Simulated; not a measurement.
Single-point calculation of Si₈BS₁₆ (charge +1)

- system: Si₈BS₁₆ (defect cell, 25 atoms in the cell, total charge +1)
- method: DFT, PBE, plane waves, PAW, no spin polarisation

The structure derives from a Materials Project entry. Figures and captions count atoms from 1; the log counts them from 0 in places.

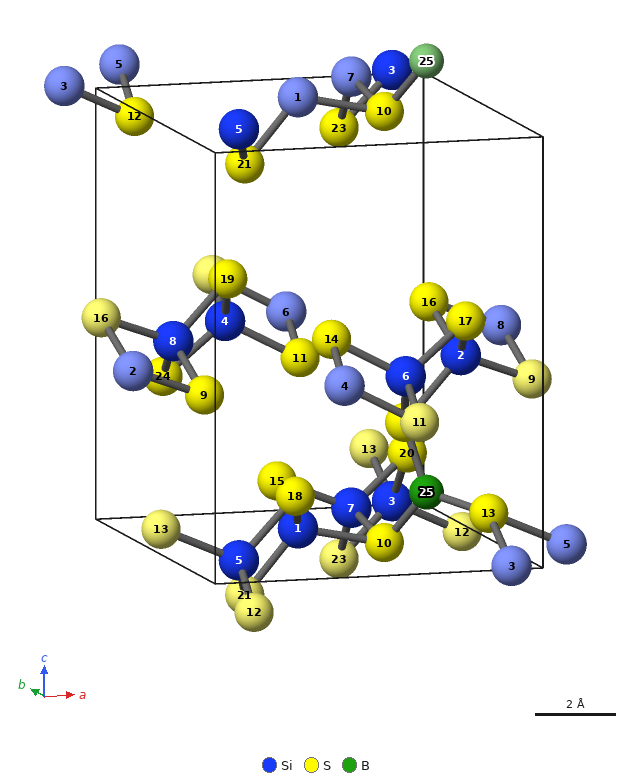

The structure as given in the input (ball-and-stick view of the cell of the calculation, seen slightly off an axis; neighbours outside the cell are drawn fainter; atoms are numbered from 1 in the order of the input). An atom can appear more than once, as a periodic image. Near neighbours in the periodic cell (some may lie outside the picture): Si has 4 S at 2.11 to 2.29 Å; S has 2 Si at 2.11 to 2.17 Å; S has 1 B at 1.81 to 1.86 Å and 2 Si at 2.26 to 2.29 Å; B has 3 S at 1.81 to 1.86 Å.

The input:
```yaml
crystal:
  lattice:
    - [-6.3694089842, 0.0, 5.5926732962]
    - [6.3694089842, 0.0, 5.5926732962]
    - [0.0, 11.0875936402, 0.0]
  atoms:
    - { symbol: Si, position: [0.3831463217, 0.3593699624, 0.0609556927] }
    - { symbol: Si, position: [0.8865249147, 0.3767747218, 0.4414813509] }
    - { symbol: Si, position: [0.858567948, 0.8755052619, 0.028855265] }
    - { symbol: Si, position: [0.3547229796, 0.8912777663, 0.4630393802] }
    - { symbol: Si, position: [0.1232543941, 0.1404817201, 0.0291284938] }
    - { symbol: Si, position: [0.6217187995, 0.1115615397, 0.4419252189] }
    - { symbol: Si, position: [0.6396210104, 0.6156909858, 0.0607261855] }
    - { symbol: Si, position: [0.1066487946, 0.6438233131, 0.4626976469] }
    - { symbol: S, position: [0.1200530914, 0.4200300597, 0.3708734171] }
    - { symbol: S, position: [0.6447801012, 0.3539257721, 1.0190265467] }
    - { symbol: S, position: [0.5788444225, 0.8778260382, 0.3716762493] }
    - { symbol: S, position: [0.0864513111, 0.9127657341, 0.9440880609] }
    - { symbol: S, position: [0.8781471546, 0.1204307259, 0.1133166892] }
    - { symbol: S, position: [0.4018493878, 0.1285741303, 0.5332233884] }
    - { symbol: S, position: [0.4051396523, 0.5939762851, 0.1348970417] }
    - { symbol: S, position: [0.8693299778, 0.5966116927, 0.5328040369] }
    - { symbol: S, position: [0.8267290871, 0.1721208416, 0.5534725386] }
    - { symbol: S, position: [0.3019685882, 0.1591379622, 0.16841568] }
    - { symbol: S, position: [0.2944192447, 0.7033099678, 0.5911937192] }
    - { symbol: S, position: [0.8398904397, 0.6966895787, 0.1682273046] }
    - { symbol: S, position: [0.2119972696, 0.3350659677, 0.9162698161] }
    - { symbol: S, position: [0.6900047681, 0.307923116, 0.3030943416] }
    - { symbol: S, position: [0.6644221537, 0.7864444615, 0.9157545764] }
    - { symbol: S, position: [0.1498899152, 0.8488381683, 0.3485231617] }
    - { symbol: B, position: [0.7389977684, 0.2591713488, 0.1466779343] }
total_charge: 1
basis:
  ecutwfc: 420
  xc_grid: 2
kpoints:
  mp_grid: { grid: [2, 2, 2], shift: [0.5, 0.5, 0.5] }
hamiltonian:
  xc: pbe
scf:
  occupations: { method: gaussian, width: 0.02 }
  n_extra_bands: 1
output:
  forces: true
  eigenvalues: true
```

Launched with:
```bash
dft run input.yaml --threads 4 --pin off --max-ram 8192MiB --backend cpu --events-out ev --progress --plain --runs-dir out
```

What the program printed:
```
scf.n_extra_bands = 1 over 65 filled bands (N_el = 130.0): the run solves 66 bands
Engine: dft, x86_64-unknown-linux-gnu
Pseudopotentials: kind: paw
Pseudopotential: Si, paw, valence charge 4, recommended cutoff 420 eV (normal), Si.paw
Pseudopotential: S, paw, valence charge 6, recommended cutoff 420 eV (normal), S.paw
Pseudopotential: B, paw, valence charge 3, recommended cutoff 420 eV (normal), B.paw
Functional definition: PBE
  parameter kappa = 0.804
  parameter beta = 0.06672455060314922
  exchange = pbe_x(kappa = kappa, mu = beta*pi^2/3)
  correlation = pbe_c(beta = beta)
Crystal: 25 atoms, lattice volume = 789.925 Å³
Basis set: ecut = 420 eV, 15463 PW (Γ), exchange–correlation on 120×120×150 points (8 copies of the dense FFT grid, shifted against one another)
Bands: 66, of which v1, the nominal top of the filled ones, is band 65 counted from 1 (64 counted from 0)
Symmetry: 1 space group operations
Space group: P1 (ITA 1), of the structure as read, at distance tolerance 9.2e-5 Å
k-points: 4 of 8 (time reversal used)
Non-local potential: Si, projectors of the file, l = 0: 2, l = 1: 2, l = 2: 2
Non-local potential: S, projectors of the file, l = 0: 2, l = 1: 2, l = 2: 2
Non-local potential: B, projectors of the file, l = 0: 2, l = 1: 2, l = 2: 1
PAW form: soft (Blöchl's): semilocal exchange-correlation on the pseudo side does not see the compensation charge
PAW one-centre angular grid: Si, 110 points (default); XC on 64 Gauss nodes
PAW one-centre angular grid: S, 110 points (default); XC on 64 Gauss nodes
PAW one-centre angular grid: B, 110 points (default); XC on 64 Gauss nodes
Initial density: superposition of atomic densities (neutral atoms scaled as one to the charged cell's electrons: chi_scale 0, normalization atom), corrected by the library's trained network
Initial wavefunctions: pseudopotential atomic-orbital guess
Functional: x = pbe(κ = 0.804, μ = 0.2195149727645171), c = pbe(β = 0.06672455060314922)
SCF iter   1: F=—  HF=-19690.592780 eV  |F-HF|=—  |Δ(HF+E_count)|=         —  Δρ=6.60e-3  dr2=1.54e0  ethr=1.77e-3  ⟨swp⟩=8.0  Hψ=1492  notcnv=0
preconditioner: auto → Resta (q_TF=auto, 2.020 Å⁻¹)  ε∞=4.2  [insulator: Δε(μ)=2.015 eV  Ē_g=8.398 eV  σ=0.020 eV  W_gap=1.00  n_scr=112 (ndim 8)  ℏωp=15.1 eV  f_vac=0.237  D(μ)=0.00/eV (n_scr^D=0)  ε∞_Penn≈4.2]
SCF iter   2: F=—  HF=-19690.273759 eV  |F-HF|=—  |Δ(HF+E_count)|=   3.19e-1  Δρ=2.80e-3  dr2=1.34e-1  ethr=1.19e-3  ⟨swp⟩=3.5  Hψ=481  notcnv=0
SCF iter   3: F=—  HF=-19690.243348 eV  |F-HF|=—  |Δ(HF+E_count)|=   3.04e-2  Δρ=1.23e-3  dr2=3.37e-2  ethr=1.03e-4  ⟨swp⟩=3.5  Hψ=470  notcnv=0
SCF iter   4: F=—  HF=-19690.235490 eV  |F-HF|=—  |Δ(HF+E_count)|=   7.86e-3  Δρ=3.28e-4  dr2=2.16e-3  ethr=2.59e-5  ⟨swp⟩=4.0  Hψ=476  notcnv=0
SCF iter   5: F=—  HF=-19690.235564 eV  |F-HF|=—  |Δ(HF+E_count)|=   7.45e-5  Δρ=1.38e-4  dr2=3.37e-4  ethr=1.67e-6  ⟨swp⟩=2.0  Hψ=480  notcnv=0
SCF iter   6: F=—  HF=-19690.235532 eV  |F-HF|=—  |Δ(HF+E_count)|=   3.25e-5  Δρ=4.50e-5  dr2=3.37e-5  ethr=2.59e-7  ⟨swp⟩=2.0  Hψ=516  notcnv=0
SCF iter   7: F=—  HF=-19690.235235 eV  |F-HF|=—  |Δ(HF+E_count)|=   2.97e-4  Δρ=1.44e-5  dr2=3.57e-6  ethr=2.59e-8  ⟨swp⟩=2.0  Hψ=472  notcnv=0
SCF iter   8: F=—  HF=-19690.235233 eV  |F-HF|=—  |Δ(HF+E_count)|=   1.71e-6  Δρ=5.92e-6  dr2=8.27e-7  ethr=2.75e-9  ⟨swp⟩=2.0  Hψ=466  notcnv=0
SCF iter   9: F=-19690.235232 eV  HF=-19690.235232 eV  |F-HF|=5.59e-8  |Δ(HF+E_count)|=   4.21e-7  Δρ=1.79e-6  dr2=7.54e-8  ethr=7.69e-11  ⟨swp⟩=5.8  Hψ=1474  notcnv=0
SCF 1 converged in 9 iterations: F = -19690.235232 eV  dr2 = 7.54e-8
  greatest PAW one-centre occupation: 0.868 electrons in one spin orbital (limit 2), on the S atom at site 17 (counted from 0), in its partial waves of l = 0
```

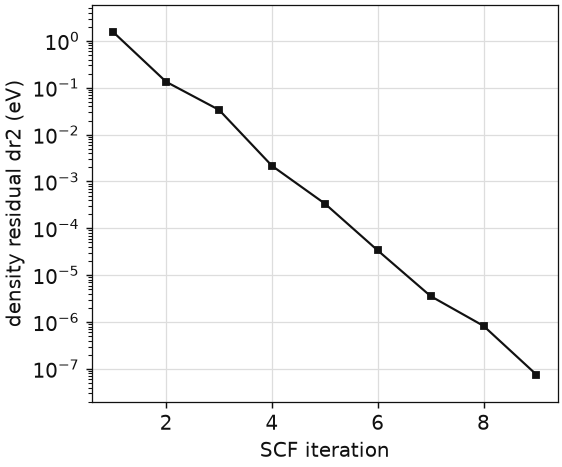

Convergence of the self-consistent field: density residual dr2 against the SCF iteration. The residual falls at every step.

```
SCF converged after 9 iterations
Free energy (F): -19690.235232 eV
Harris-Foulkes:  -19690.235232 eV  (|F-HF|=5.59e-8)
Internal energy: -19690.235232 eV  (E = F + TS)
E sigma→0 (E₀):  -19690.235232 eV
Fermi energy:    2.759584 eV
--- Per-component energies (eV) ---
  E_band       = -630.463219
  E_kinetic    = 2084.437398
  E_local      = -6172.349349  (includes V_loc(G=0)·N_el)
  E_nonlocal   = 665.061409
  E_hartree    = 2346.894867
  E_xc         = -2019.247734
  E_vxc        = -1799.662401  (∫ρ·V_xc dr)
  E_paw        = -13784.971826  (= ΣΔE_a)
  E_vpaw       = -101.741305  (= ΣTr[D̂ρ^β])
  E_aug_tail   = 0.000068  (compensation charges beyond the density's cutoff)
  E_ewald      = -2810.060065
  E_smearing   = -0.000000  (= −TS)
  E_closure    = -0.000000  (closes the sum)
  E_deformation_potential = 7.409057  (in the stress; not in F)
  Σ components = -19690.235232   (vs F -19690.235232, Δ=0.00e0)
--- Forces (eV/Å), atoms counted from 1 ---
  atom   1  Si     0.01083666    -0.00208529    -0.00189611
  atom   2  Si    -0.00198822     0.00044420     0.00508521
  atom   3  Si    -0.01050277     0.00627723     0.00570116
  atom   4  Si     0.00119908    -0.00100355    -0.00492381
  atom   5  Si     0.00179508    -0.00923697    -0.00552911
  atom   6  Si    -0.00574721    -0.00384537     0.00095061
  atom   7  Si     0.00244352     0.00721803     0.00457850
  atom   8  Si    -0.00272938     0.00375282     0.00377464
  atom   9  S      0.00255108     0.00128750    -0.00342931
  atom  10  S     -0.00216100     0.00214584    -0.00773320
  atom  11  S      0.00424171    -0.00101844    -0.00092777
  atom  12  S     -0.00357125    -0.00036658    -0.00201683
  atom  13  S      0.00076799    -0.00886231    -0.00105091
  atom  14  S      0.00142980    -0.00048241     0.00664362
  atom  15  S     -0.00457881     0.00259014     0.00228523
  atom  16  S      0.00066316    -0.00321665    -0.00104462
  atom  17  S      0.00435938    -0.00026881    -0.00738876
  atom  18  S     -0.00292613     0.00780200     0.00184311
  atom  19  S      0.00131337    -0.00140465     0.00120091
  atom  20  S      0.00903907    -0.00721174     0.00440705
  atom  21  S     -0.00346926    -0.00190611    -0.00620594
  atom  22  S      0.01144412     0.01273916     0.00158162
  atom  23  S      0.00213694    -0.00087315    -0.00177745
  atom  24  S      0.00297980    -0.00235844     0.00246586
  atom  25  B     -0.01950329    -0.00020369     0.00340811
  max |Σ_I F_I| component: 8.72e-5 eV/Å
--- Band table (eV) ---
  k-point 0: bands = ["-13.9190", "-13.6270", "-13.4412", "-13.3408", "-12.8555", "-12.4623", "-12.3050", "-12.0322", "-11.8862", "-11.6841", "-11.5681", "-11.4411", "-11.4125", "-11.1526", "-11.1135", "-11.0212", "-7.2261", "-6.5221", "-6.4219", "-6.2342", "-6.0860", "-5.5650", "-5.5332", "-4.8471", "-4.5259", "-4.2441", "-4.1257", "-3.9102", "-3.6148", "-3.5471", "-3.4870", "-3.4332", "-3.3296", "-3.2731", "-3.2234", "-3.1945", "-3.0075", "-2.6079", "-2.3724", "-2.1133", "-1.8780", "-1.8257", "-1.6837", "-1.5289", "-1.4885", "-1.3951", "-1.2795", "-1.2592", "-1.1891", "-1.1227", "-0.9946", "-0.7841", "-0.7047", "-0.6499", "-0.5957", "-0.5018", "-0.4584", "-0.3997", "-0.2937", "-0.2019", "-0.0326", "0.0856", "0.2081", "0.5044", "1.8818", "3.6216"]
  k-point 1: bands = ["-13.9190", "-13.6270", "-13.4412", "-13.3408", "-12.8555", "-12.4623", "-12.3050", "-12.0322", "-11.8862", "-11.6841", "-11.5681", "-11.4411", "-11.4125", "-11.1526", "-11.1135", "-11.0212", "-7.2261", "-6.5220", "-6.4219", "-6.2342", "-6.0861", "-5.5650", "-5.5332", "-4.8470", "-4.5260", "-4.2441", "-4.1257", "-3.9102", "-3.6148", "-3.5470", "-3.4871", "-3.4333", "-3.3296", "-3.2731", "-3.2233", "-3.1945", "-3.0074", "-2.6079", "-2.3723", "-2.1133", "-1.8782", "-1.8256", "-1.6837", "-1.5287", "-1.4884", "-1.3949", "-1.2789", "-1.2592", "-1.1898", "-1.1229", "-0.9947", "-0.7842", "-0.7045", "-0.6503", "-0.5954", "-0.5017", "-0.4586", "-0.3998", "-0.2938", "-0.2018", "-0.0325", "0.0856", "0.2081", "0.5043", "1.8819", "3.6217"]
  k-point 2: bands = ["-13.9896", "-13.6114", "-13.3552", "-13.1084", "-12.9019", "-12.8153", "-12.4283", "-11.9674", "-11.7970", "-11.6235", "-11.4842", "-11.4262", "-11.4238", "-11.1411", "-11.1245", "-11.0212", "-7.1423", "-6.9503", "-6.7081", "-6.0570", "-5.7029", "-5.6153", "-5.3008", "-4.9276", "-4.5565", "-4.2554", "-4.0384", "-3.9001", "-3.6929", "-3.6754", "-3.5522", "-3.2737", "-3.1840", "-3.1496", "-3.0249", "-2.8952", "-2.7872", "-2.7839", "-2.7243", "-2.4739", "-2.2726", "-1.9442", "-1.7043", "-1.6098", "-1.4475", "-1.4361", "-1.3748", "-1.1722", "-1.1661", "-1.0949", "-1.0463", "-0.8514", "-0.6780", "-0.5836", "-0.5055", "-0.4333", "-0.4045", "-0.2832", "-0.2138", "-0.2022", "0.0068", "0.0394", "0.3059", "0.5972", "1.8959", "3.6535"]
  k-point 3: bands = ["-13.9897", "-13.6110", "-13.3557", "-13.1085", "-12.9016", "-12.8152", "-12.4282", "-11.9680", "-11.7962", "-11.6234", "-11.4857", "-11.4266", "-11.4234", "-11.1417", "-11.1241", "-11.0197", "-7.1426", "-6.9504", "-6.7079", "-6.0552", "-5.7049", "-5.6147", "-5.3029", "-4.9392", "-4.5446", "-4.2601", "-4.0415", "-3.8965", "-3.6927", "-3.6737", "-3.5479", "-3.2677", "-3.1747", "-3.1349", "-3.0284", "-2.9014", "-2.7870", "-2.7773", "-2.7280", "-2.4738", "-2.2715", "-1.9503", "-1.7023", "-1.6268", "-1.4675", "-1.4415", "-1.3939", "-1.1633", "-1.1549", "-1.0907", "-1.0511", "-0.8621", "-0.7251", "-0.5648", "-0.4779", "-0.4133", "-0.4107", "-0.2870", "-0.2014", "-0.2000", "0.0111", "0.0384", "0.3088", "0.6007", "1.8977", "3.6625"]
```

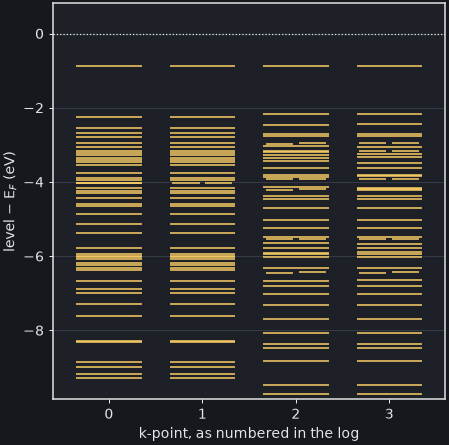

Kohn–Sham levels near the Fermi level (dotted) at the few k-points that the log prints; levels within 0.02 eV of each other stand side by side. Among these points the highest filled and lowest empty levels are 1.72 eV apart, which is the gap on the mesh.

Key numbers:

```csv
quantity,value
outcome,converged
electrons treated,130
free energy,−19690.2352 eV
Fermi energy,2.760 eV
gap on the k-point mesh,1.72 eV
largest force (length of the vector),0.020 eV/Å
hardware,"4 threads of Intel Xeon (Sapphire Rapids), 16 GiB of memory available, shared host"
wall time,5.9 s (CPU time 21 s)
peak memory,1.4 GiB
```

Notes:

Settings chosen away from the usual ones: scf.n_extra_bands set to 1. The cell is charged and computed with a neutralising background, so its energy and pressure depend on the cell and aren't those of a real crystal.
